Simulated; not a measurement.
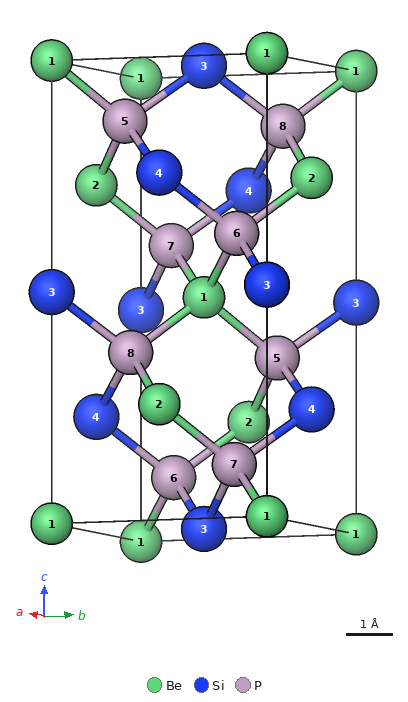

Figure 1. The structure as given in the input (ball-and-stick view of the cell 2 times as large as that of the calculation, set on its symmetry axes, seen at an oblique angle; atoms are numbered from 1 in the order of the input). An atom can appear more than once, as a periodic image.

**BeSiP₂: band-structure calculation**

BeSiP₂ (8 atoms in the cell), computed with DFT, r2SCAN, plane waves, PAW, no spin polarisation.

The structure derives from a Materials Project entry. The geometry comes from this level: r2SCAN. Figures and captions count atoms from 1; the log counts them from 0 in places.

### Input
```yaml
crystal:
  lattice:
    - [-2.5579717797, 2.5579717797, 5.1011797024]
    - [2.5579717797, -2.5579717797, 5.1011797024]
    - [2.5579717797, 2.5579717797, -5.1011797024]
  atoms:
    - { symbol: Be, position: [0.0, 0.0, 0.0] }
    - { symbol: Be, position: [0.75, 0.25, 0.5] }
    - { symbol: Si, position: [0.5, 0.5, 0.0] }
    - { symbol: Si, position: [0.25, 0.75, 0.5] }
    - { symbol: P, position: [0.1116135461, 0.625, 0.9866135461] }
    - { symbol: P, position: [0.375, 0.3616135461, 0.4866135461] }
    - { symbol: P, position: [0.875, 0.8883864539, 0.5133864539] }
    - { symbol: P, position: [0.6383864539, 0.125, 0.0133864539] }
kpoints:
  mp_grid: { grid: [8, 8, 8] }
  band_path:
    path:
      - [0.0, 0.0, 0.0]
      - [0.0, 0.0, 0.5]
      - [0.25, 0.25, 0.25]
      - [0.0, 0.5, 0.0]
      - [0.5, 0.5, -0.5]
      - [0.3128622991, 0.6871377009, -0.3128622991]
      - [-0.3128622991, 0.3128622991, 0.3128622991]
      - [-0.1257245982, 0.1257245982, 0.5]
      - [0.5, 0.5, -0.1257245982]
    npoints: 1
hamiltonian:
  xc: r2scan
scf:
  occupations: { method: fixed }
  n_extra_bands: 6
output:
  forces: true
  stress: true
  eigenvalues: true
  write_density: true
  write_potential: true
  elf: true
  volumetric_format: npy
```

Command:
```bash
dft run input.yaml --threads 4 --pin off --max-ram 5529MiB --backend cpu --events-out ev --progress --plain --runs-dir out
```

### Log
```
scf.n_extra_bands = 6 over 16 filled bands (N_el = 32.0): the run solves 22 bands
Engine: dft, aarch64-unknown-linux-gnu
Pseudopotentials: kind: paw
Pseudopotential: Be, paw, valence charge 2, recommended cutoff 500 eV (meta_gga), Be.paw
Pseudopotential: Si, paw, valence charge 4, recommended cutoff 500 eV (meta_gga), Si.paw
Pseudopotential: P, paw, valence charge 5, recommended cutoff 500 eV (meta_gga), P.paw
Functional definition: r2SCAN
  parameter k0 = 0.174
  parameter k1 = 0.065
  parameter a1 = 4.9479
  exchange = r2scan_x(k0 = k0, k1 = k1, a1 = a1)
  correlation = r2scan_c
Crystal: 8 atoms, lattice volume = 133.513 Å³
Basis set: ecut = 500 eV, 3411 PW (Γ), exchange–correlation on 192×192×192 points (64 copies of the dense FFT grid, shifted against one another)
Bands: 22, of which v1, the nominal top of the filled ones, is band 16 counted from 1 (15 counted from 0)
Symmetry: 8 space group operations
Space group: I-42d (ITA 122), of the structure as read, at distance tolerance 5.1e-5 Å
k-points: 59 of 512 (time reversal used)
Non-local potential: Be, projectors of the file, l = 0: 2, l = 1: 2, l = 2: 1
Non-local potential: Si, projectors of the file, l = 0: 2, l = 1: 2, l = 2: 2
Non-local potential: P, projectors of the file, l = 0: 2, l = 1: 2, l = 2: 2
PAW form: soft (Blöchl's): semilocal exchange-correlation on the pseudo side does not see the compensation charge
PAW frozen core: Be, regenerated for the run's functional (the file was generated under x = pbe(κ = 0.804, μ = 0.2195149727645171), c = pbe(β = 0.06672455060314922))
PAW frozen core: Si, regenerated for the run's functional (the file was generated under x = pbe(κ = 0.804, μ = 0.2195149727645171), c = pbe(β = 0.06672455060314922))
PAW frozen core: P, regenerated for the run's functional (the file was generated under x = pbe(κ = 0.804, μ = 0.2195149727645171), c = pbe(β = 0.06672455060314922))
PAW one-centre angular grid: Be, 302 points (default); XC on 255 of its mesh's 2635 points in the sphere
PAW one-centre angular grid: Si, 302 points (default); XC on 160 Gauss nodes
PAW one-centre angular grid: P, 302 points (default); XC on 160 Gauss nodes
Initial density: superposition of atomic densities (neutral atoms: chi_scale 0, normalization atom), corrected by the library's trained network
Initial wavefunctions: pseudopotential atomic-orbital guess
Functional: x = r2scan, c = r2scan; τ floored in thin density (d = 2e-4 eV/Å³)
SCF iter   1: F=—  HF=-4504.961473 eV  |F-HF|=—  |Δ(HF+E_count)|=         —  Δρ=3.84e-3  dr2=1.59e-2  dr2_τ=9.30e-2  ethr=1.77e-3  ⟨swp⟩=6.2  Hψ=7029  notcnv=0  defer=210
preconditioner: auto → Resta (q_TF=auto, 2.150 Å⁻¹)  ε∞=4.9  [insulator: Δε(μ)=1.413 eV  Ē_g=9.248 eV  n_scr=22 (ndim 8)  ℏωp=18.2 eV  f_vac=0.000  ε∞_Penn≈4.9]
SCF iter   2: F=—  HF=-4505.091303 eV  |F-HF|=—  |Δ(HF+E_count)|=   1.30e-1  Δρ=2.78e-3  dr2=8.06e-3  dr2_τ=8.64e-5  ethr=4.97e-5  ⟨swp⟩=3.0  Hψ=3148  notcnv=0  defer=235
SCF iter   3: F=—  HF=-4505.091217 eV  |F-HF|=—  |Δ(HF+E_count)|=   8.58e-5  Δρ=5.41e-4  dr2=4.92e-4  dr2_τ=5.59e-5  ethr=2.52e-5  ⟨swp⟩=2.4  Hψ=2102  notcnv=0  defer=235
SCF iter   4: F=—  HF=-4505.091454 eV  |F-HF|=—  |Δ(HF+E_count)|=   2.36e-4  Δρ=1.57e-4  dr2=4.02e-5  dr2_τ=3.33e-6  ethr=1.54e-6  ⟨swp⟩=2.7  Hψ=2577  notcnv=0  defer=235
SCF iter   5: F=—  HF=-4505.091437 eV  |F-HF|=—  |Δ(HF+E_count)|=   1.65e-5  Δρ=1.98e-5  dr2=6.17e-7  dr2_τ=3.68e-8  ethr=1.26e-7  ⟨swp⟩=2.4  Hψ=2121  notcnv=0  defer=227
SCF iter   6: F=-4505.091438 eV  HF=-4505.091438 eV  |F-HF|=2.24e-8  |Δ(HF+E_count)|=   4.25e-7  Δρ=4.09e-6  dr2=2.23e-8  dr2_τ=8.48e-10  ethr=3.13e-10  ⟨swp⟩=20.5  Hψ=14739  notcnv=0
SCF 1 converged in 6 iterations: F = -4505.091438 eV  dr2 = 2.23e-8
  greatest PAW one-centre occupation: 0.781 electrons in one spin orbital (limit 2), on the P atom at site 4 (counted from 0), in its partial waves of l = 0
```

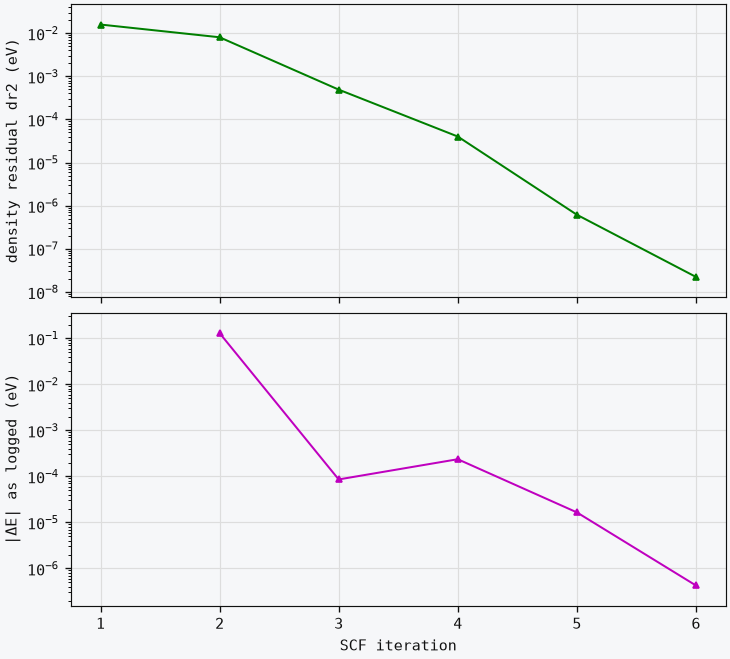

Figure 2. Convergence of the self-consistent field: density residual dr2 and size of the energy change against the SCF iteration. The residual falls at every step.

```
NSCF: frozen V_eff on 9 k-points
SCF converged after 6 iterations
Free energy (F): -4505.091438 eV
Harris-Foulkes:  -4505.091438 eV  (|F-HF|=2.24e-8)
Internal energy: -4505.091438 eV  (E = F + TS)
E sigma→0 (E₀):  -4505.091438 eV
Fermi energy:    6.287732 eV
--- Per-component energies (eV) ---
  E_band       = 23.491243
  E_kinetic    = 405.852312
  E_local      = -312.089025  (includes V_loc(G=0)·N_el)
  E_nonlocal   = 191.479301
  E_hartree    = 83.553986
  E_xc         = -376.649872
  E_vxc        = -407.378981  (∫ρ·V_xc dr)
  E_paw        = -3464.070745  (= ΣΔE_a)
  E_vpaw       = -39.010989  (= ΣTr[D̂ρ^β])
  E_aug_tail   = 0.000010  (compensation charges beyond the density's cutoff)
  E_vtau       = 17.530396  (kinetic-family band-sum trace: ∫τ·v_τ [+ j·A + Jᵃ·Aᵃ] dr)
  E_ewald      = -1032.627116
  E_core_change = -0.540289  (= ΣΔE_core)
  E_smearing   = -0.000000  (= −TS)
  E_closure    = -0.000000  (closes the sum)
  Σ components = -4505.091438   (vs F -4505.091438, Δ=0.00e0)
--- Forces (eV/Å), atoms counted from 1 ---
  atom   1  Be     0.00000000    -0.00000000     0.00000000
  atom   2  Be     0.00000000    -0.00000000     0.00000000
  atom   3  Si     0.00000000    -0.00000000    -0.00000000
  atom   4  Si     0.00000000    -0.00000000    -0.00000000
  atom   5  P     -0.00000000    -0.00038799     0.00000000
  atom   6  P     -0.00038799     0.00000000     0.00000000
  atom   7  P      0.00038799     0.00000000     0.00000000
  atom   8  P     -0.00000000     0.00038799     0.00000000
  max |Σ_I F_I| component: 4.40e-17 eV/Å
--- Stress (GPa, compression-positive) ---
        0.034354      -0.000000      -0.000000
       -0.000000       0.034354       0.000000
       -0.000000       0.000000      -0.012042
  P = ⅓ Tr σ = 0.0189 GPa (0.189 kbar)
--- Band table (eV; the first three rows and the last of 59) ---
  k-point 0: bands = ["-7.4982", "-4.0129", "-3.9314", "-3.9314", "-2.3131", "-0.0284", "1.5445", "1.8350", "1.9059", "1.9059", "1.9524", "3.4250", "3.4250", "6.2836", "6.2836", "6.2877", "7.7529", "8.5137", "9.9335", "9.9335", "9.9794", "10.6959"]
  k-point 1: bands = ["-7.3631", "-4.2236", "-4.1217", "-3.9949", "-2.0907", "-0.0984", "1.1731", "1.7115", "2.0380", "2.2846", "2.5952", "3.2303", "3.6390", "5.3399", "5.8081", "6.2321", "8.1514", "9.3825", "10.0267", "10.1312", "10.2650", "10.8562"]
  k-point 2: bands = ["-6.9717", "-4.7394", "-4.4862", "-4.0445", "-1.7767", "-0.4929", "0.9363", "1.4527", "2.6019", "3.0318", "3.2060", "3.6549", "3.9756", "4.3774", "4.7984", "6.0463", "8.5996", "10.0618", "10.1802", "10.4480", "10.6603", "10.9999"]
  k-point 58: bands = ["-6.3646", "-6.3646", "-4.0322", "-4.0322", "-0.7942", "-0.7942", "2.6915", "2.6915", "2.7282", "2.7282", "3.6028", "3.6028", "4.2668", "4.2668", "4.6752", "4.6752", "7.7656", "7.7656", "8.0211", "8.0211", "9.1799", "9.1799"]
```

### File bands.tsv
```
# k_distance	band_0	band_1	band_2	band_3	band_4	band_5	band_6	band_7	band_8	band_9	band_10	band_11	band_12	band_13	band_14	band_15	band_16	band_17	band_18	band_19	band_20	band_21
# fermi_ev = 6.287732
# lock_threshold_ev = 1e-6
# [0, 0, 0] at k_distance = 0.000000
# [0, 0, 0.5] at k_distance = 0.868439
# [0.25, 0.25, 0.25] at k_distance = 1.176367
# [0, 0.5, 0] at k_distance = 1.790446
# [0.5, 0.5, -0.5] at k_distance = 2.477404
# [0.3128622991, 0.6871377009, -0.3128622991] at k_distance = 2.937074
# [-0.3128622991, 0.3128622991, 0.3128622991] at k_distance = 3.626021
# [-0.1257245982, 0.1257245982, 0.5] at k_distance = 4.085690
# [0.5, 0.5, -0.1257245982] at k_distance = 4.774637
# levels_relative_to = fermi_ev
# free_energy_ev = -4505.091438
# largest_residual_norms_ev = 1.549e-4 1.463e-4 1.029e-3 1.099e-3 2.069e-4 1.099e-3 3.375e-4 4.967e-4 4.433e-4 6.219e-4 4.530e-4 4.796e-4 6.835e-4 7.158e-4 1.080e-3 1.919e-3 1.420e-3 1.565e-3 2.693e-3 1.621e-3 2.015e-3 4.142e-3
0.000000	-13.785976	-10.300646	-10.219093	-10.219093	-8.600847	-6.316101	-4.743268	-4.452736	-4.381799	-4.381799	-4.335315	-2.862746	-2.862746	-0.004090	-0.004090	0.000000	1.465188	2.225971	3.645780	3.645780	3.691653	4.408210
0.868439	-12.017421	-12.017421	-10.993205	-10.993205	-7.512270	-7.512270	-5.186605	-5.186605	-3.997497	-3.997497	-1.808428	-1.808428	-1.202620	-1.202620	-0.840094	-0.840094	2.876366	2.876366	3.899562	3.899562	4.496703	4.496703
1.176367	-12.011463	-12.011463	-11.010691	-11.010691	-7.338440	-7.338440	-5.803883	-5.803883	-2.755077	-2.755077	-2.480311	-2.480311	-1.202843	-1.202843	-1.158379	-1.158379	3.359853	3.359853	3.948278	3.948278	4.666879	4.666879
1.790446	-12.783717	-11.972447	-10.779245	-10.510990	-7.477674	-5.561803	-4.908871	-4.678059	-4.289982	-3.722071	-3.174108	-2.861827	-2.570780	-2.160982	-1.680342	-1.114241	3.287008	3.532698	3.824793	4.652977	4.906323	5.431585
2.477404	-12.652333	-12.652333	-10.319940	-10.319940	-7.081971	-7.081971	-3.596245	-3.596245	-3.559551	-3.559551	-2.684890	-2.684890	-2.020909	-2.020909	-1.612547	-1.612547	1.477825	1.477825	1.733341	1.733341	2.892132	2.892133
2.937074	-12.535822	-12.102278	-11.379592	-10.231741	-7.154620	-5.636855	-4.594795	-4.359392	-4.170704	-3.741351	-3.350132	-3.256166	-2.532641	-2.295849	-1.204879	-1.031365	1.939738	3.327676	3.748983	3.912902	4.851991	4.877390
3.626021	-12.535822	-12.102278	-11.379592	-10.231741	-7.154620	-5.636855	-4.594795	-4.359392	-4.170704	-3.741351	-3.350132	-3.256166	-2.532641	-2.295849	-1.204879	-1.031365	1.939738	3.327676	3.748982	3.912902	4.851991	4.877390
4.085690	-12.068130	-12.068130	-11.044144	-11.044144	-7.122276	-7.122276	-5.133389	-5.133389	-3.909404	-3.909404	-2.297444	-2.297444	-1.332836	-1.332836	-1.140248	-1.140248	3.247612	3.247612	4.102957	4.102957	4.485785	4.485786
4.774637	-12.068130	-12.068130	-11.044144	-11.044144	-7.122276	-7.122276	-5.133389	-5.133389	-3.909404	-3.909404	-2.297444	-2.297444	-1.332836	-1.332836	-1.140248	-1.140248	3.247612	3.247612	4.102957	4.102957	4.485785	4.485785
```

### File rho_z.tsv
```
# z_ang	rho[e/angstrom^3]
# format = dft-planar-average/11
# lattice	-2.557971780	2.557971780	5.101179702
# lattice	2.557971780	-2.557971780	5.101179702
# lattice	2.557971780	2.557971780	-5.101179702
# sites	8
# site	4	0.000000000	0.000000000	0.000000000
# site	4	0.000000000	2.557971780	2.550589851
# site	14	0.000000000	0.000000000	5.101179702
# site	14	2.557971780	0.000000000	2.550589851
# site	15	3.836957670	1.210501547	-1.275294926
# site	15	1.210501547	1.278985890	1.275294926
# site	15	1.347470232	1.278985890	6.376474628
# site	15	-1.278985890	1.347470232	3.825884777
0.000000	2.353636e-1
0.130285	2.358106e-1
0.260570	2.370969e-1
0.390855	2.390301e-1
0.521140	2.412343e-1
0.651425	2.431682e-1
0.781710	2.442550e-1
0.911995	2.440907e-1
1.042279	2.426312e-1
1.172564	2.402583e-1
1.302849	2.376817e-1
1.433134	2.357090e-1
1.563419	2.349721e-1
1.693704	2.357090e-1
1.823989	2.376817e-1
1.954274	2.402583e-1
2.084559	2.426312e-1
2.214844	2.440907e-1
2.345129	2.442550e-1
2.475414	2.431682e-1
2.605699	2.412343e-1
2.735984	2.390301e-1
2.866269	2.370969e-1
2.996553	2.358106e-1
3.126838	2.353636e-1
3.257123	2.358106e-1
3.387408	2.370969e-1
3.517693	2.390301e-1
3.647978	2.412343e-1
3.778263	2.431682e-1
3.908548	2.442550e-1
4.038833	2.440907e-1
4.169118	2.426312e-1
4.299403	2.402583e-1
4.429688	2.376817e-1
4.559973	2.357090e-1
4.690258	2.349721e-1
4.820543	2.357090e-1
4.950827	2.376817e-1
5.081112	2.402583e-1
5.211397	2.426312e-1
5.341682	2.440907e-1
5.471967	2.442550e-1
5.602252	2.431682e-1
5.732537	2.412343e-1
5.862822	2.390301e-1
5.993107	2.370969e-1
6.123392	2.358106e-1
```

### File v_z.tsv
```
# z_ang	v_es[eV]	v_tot[eV]
# format = dft-planar-average/11
# xc	r2scan
# density_cutoff_ev	2000
# datasets	Be=:simpson_from_first_knot:soft:shift=0	Si=:simpson_from_first_knot:soft:shift=0	P=:simpson_from_first_knot:soft:shift=0
# lattice	-2.557971780	2.557971780	5.101179702
# lattice	2.557971780	-2.557971780	5.101179702
# lattice	2.557971780	2.557971780	-5.101179702
# sites	8
# site	4	0.000000000	0.000000000	0.000000000
# site	4	0.000000000	2.557971780	2.550589851
# site	14	0.000000000	0.000000000	5.101179702
# site	14	2.557971780	0.000000000	2.550589851
# site	15	3.836957670	1.210501547	-1.275294926
# site	15	1.210501547	1.278985890	1.275294926
# site	15	1.347470232	1.278985890	6.376474628
# site	15	-1.278985890	1.347470232	3.825884777
0.000000	-2.702083e0	-1.299029e1
0.130285	-2.568653e0	-1.286016e1
0.260570	-2.174432e0	-1.245768e1
0.390855	-1.537750e0	-1.177812e1
0.521140	-6.897444e-1	-1.086586e1
0.651425	3.248672e-1	-9.800723e0
0.781710	1.446289e0	-8.660591e0
0.911995	2.598291e0	-7.518972e0
1.042279	3.689693e0	-6.460245e0
1.172564	4.624559e0	-5.567564e0
1.302849	5.323512e0	-4.898588e0
1.433134	5.745269e0	-4.484613e0
1.563419	5.884841e0	-4.343861e0
1.693704	5.745269e0	-4.484613e0
1.823989	5.323512e0	-4.898588e0
1.954274	4.624559e0	-5.567564e0
2.084559	3.689693e0	-6.460245e0
2.214844	2.598291e0	-7.518972e0
2.345129	1.446289e0	-8.660591e0
2.475414	3.248672e-1	-9.800723e0
2.605699	-6.897444e-1	-1.086586e1
2.735984	-1.537750e0	-1.177812e1
2.866269	-2.174432e0	-1.245768e1
2.996553	-2.568653e0	-1.286016e1
3.126838	-2.702083e0	-1.299029e1
3.257123	-2.568653e0	-1.286016e1
3.387408	-2.174432e0	-1.245768e1
3.517693	-1.537750e0	-1.177812e1
3.647978	-6.897444e-1	-1.086586e1
3.778263	3.248672e-1	-9.800723e0
3.908548	1.446289e0	-8.660591e0
4.038833	2.598291e0	-7.518972e0
4.169118	3.689693e0	-6.460245e0
4.299403	4.624559e0	-5.567564e0
4.429688	5.323512e0	-4.898588e0
4.559973	5.745269e0	-4.484613e0
4.690258	5.884841e0	-4.343861e0
4.820543	5.745269e0	-4.484613e0
4.950827	5.323512e0	-4.898588e0
5.081112	4.624559e0	-5.567564e0
5.211397	3.689693e0	-6.460245e0
5.341682	2.598291e0	-7.518972e0
5.471967	1.446289e0	-8.660591e0
5.602252	3.248672e-1	-9.800723e0
5.732537	-6.897444e-1	-1.086586e1
5.862822	-1.537750e0	-1.177812e1
5.993107	-2.174432e0	-1.245768e1
6.123392	-2.568653e0	-1.286016e1
```

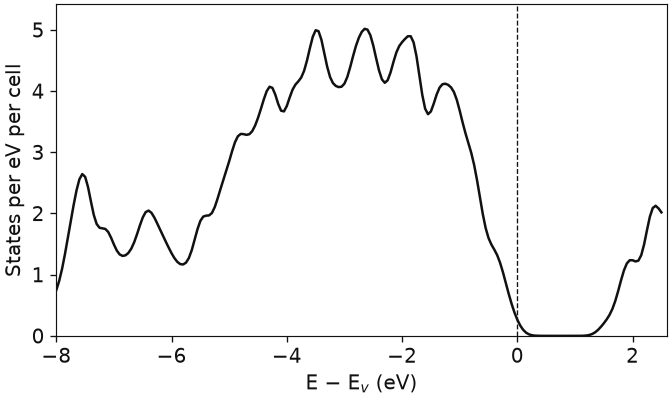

Figure 3. Density of states (the curve is built from the levels of the k mesh with Gaussians 0.3 eV wide, which also blur the band edges), with energies from the valence-band top. There is a gap of 1.47 eV on the k-point mesh. Small ripples come from the finite k-point mesh.

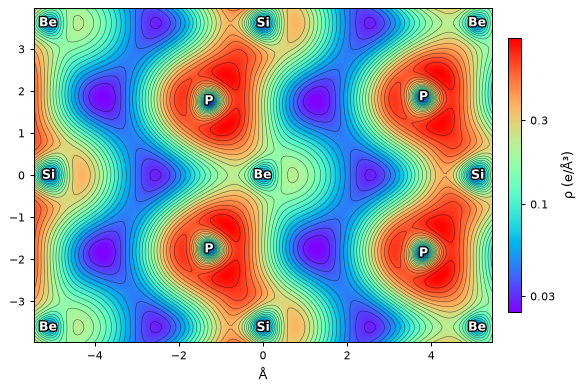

Figure 4. Valence electron density on the (110) plane of the conventional cell. The section cuts through Be, Si and P sites. Be–P (2.17 Å): ρ is about 0.59 e/Å³ halfway. Si–P (2.25 Å): ρ at the midpoint is about 0.71 e/Å³. Away from the nuclei the density in this plane falls to 0.02 e/Å³ at its lowest. The fields are those of the smooth PAW valence density.

### Results in brief

```json
{"quantity": "outcome", "value": "converged"}
{"quantity": "space group (tolerance 0.01 Å)", "value": "I-42d (122)"}
{"quantity": "electrons treated", "value": "32"}
{"quantity": "free energy", "value": "−4505.0914 eV"}
{"quantity": "Fermi energy", "value": "6.288 eV"}
{"quantity": "gap on the k-point mesh", "value": "1.47 eV"}
{"quantity": "pressure", "value": "0.02 GPa"}
{"quantity": "largest force (length of the vector)", "value": "under 0.001 eV/Å"}
{"quantity": "hardware", "value": "4 threads of Arm Neoverse V1, 24 GiB of memory available, shared host"}
{"quantity": "wall time", "value": "13 s (CPU time 51 s)"}
{"quantity": "peak memory", "value": "0.87 GiB"}
```
